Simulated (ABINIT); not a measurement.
BaHI (P4/nmm), treated twice.

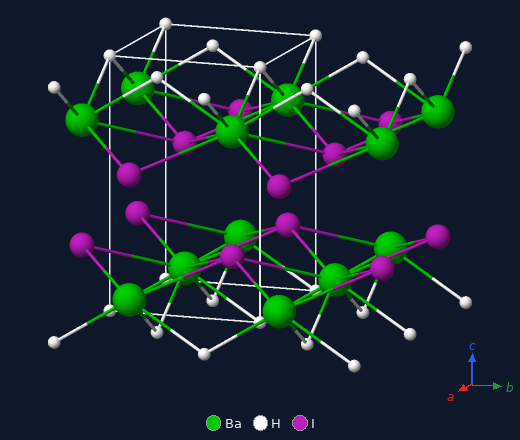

The structure (barium green, hydrogen white, iodine pink). 2×2×1 cells are drawn. Some periodic images of atoms are drawn too.

```cif
data_structure
_symmetry_space_group_name_H-M 'P 1'
_symmetry_Int_Tables_number 1
_cell_length_a 4.8280
_cell_length_b 4.8280
_cell_length_c 7.8670
_cell_angle_alpha 90.000
_cell_angle_beta 90.000
_cell_angle_gamma 90.000
_cell_volume 183.38
loop_
_atom_site_label
_atom_site_type_symbol
_atom_site_fract_x
_atom_site_fract_y
_atom_site_fract_z
_atom_site_occupancy
Ba1 Ba 0.00000 0.50000 0.19000 1
Ba2 Ba 0.50000 0.00000 0.81000 1
H3 H 0.00000 0.00000 0.00000 1
H4 H 0.50000 0.50000 0.00000 1
I5 I 0.00000 0.50000 0.68000 1
I6 I 0.50000 0.00000 0.32000 1
```

The cell and positions come from the Crystallography Open Database and are kept as given unless a step says otherwise. Spin-orbit coupling is left out unless a run names it.

The first (ABINIT, G0W0 on LDA, norm-conserving files, 2×2×1 mesh, 139 bands, screening to 106.1 eV, Godby-Needs plasmon pole) moved the gap on the mesh from 2.96 eV to 4.45 eV.

Question: What gap does the second give (ABINIT, evGW0 on LDA, norm-conserving files, 2×2×1 mesh, 139 bands, screening to 106.1 eV, Godby-Needs plasmon pole, carried to self-consistency)?

4.66 eV, that is +0.21 eV from the first. Updating the levels in G widens the gap a little.

A denser mesh or path gives a starting gap of 2.17 eV: the GW mesh misses a band edge, so its gaps are not the fundamental one.

The 2×2×1 mesh is coarse for this cell, which bears on the long-range parts of exchange and screening.

Measured cost of this study's runs, whether or not they are used above (ABINIT, LDA, BaHI, 6 atoms, cutoff 31 Ha), on shared hosts:

| run | k-mesh | bands | screening cutoff | frequencies | hardware | runs | wall time |
| --- | --- | --- | --- | --- | --- | --- | --- |
| SCF | 4×4×4 | – | – | – | 4 MPI ranks of Arm Neoverse N1 | 1 | 73 s |
| states at fixed density | 2×2×1 | 151 | – | – | 3 MPI ranks of Arm Neoverse N1 | 1 | 97 s |
| screening | 2×2×1 | 139 | 3.9 Ha | plasmon pole | 4 MPI ranks of Arm Neoverse N1 | 1 | 36 s |
| G0W0 self-energy | 2×2×1 | 139 | 3.9 Ha | plasmon pole | 4 MPI ranks of Arm Neoverse N1 | 1 | 25 s |
| evGW0 self-energy, one cycle | 2×2×1 | 139 | 3.9 Ha | plasmon pole | 4 MPI ranks of Arm Neoverse N1 | 4 | 82 s each |

Each time is that of one step. Some steps read the files of earlier runs, which need not all be listed here.

[Paths, hosts, dates, memory and timing lines, banners, echoed tables and standing remarks are left out of the program output.]

[Logs are printed without paths, hosts, clocks, repeated set-up lines and the standing remarks that a program may print on its own settings, such as how far it seeks lower states.]

[Runs of the session that timed out or met a known fault of the program may be left out.]

[Hosts, paths, dates, database ids (printed as entryN), source tags and the programs' standing remarks are cut or masked in the printed files.]

[G0W0 gaps are taken among the corrected bands and points alone; a level outside them can change the order at an edge.]

[Where the unnamed code stands beside ABINIT at settings called matched, ABINIT's density can come from a denser mesh and the files from another edition; pairs whose starting gaps differed by over 0.03 eV were left out, so agreement reads better than it is.]
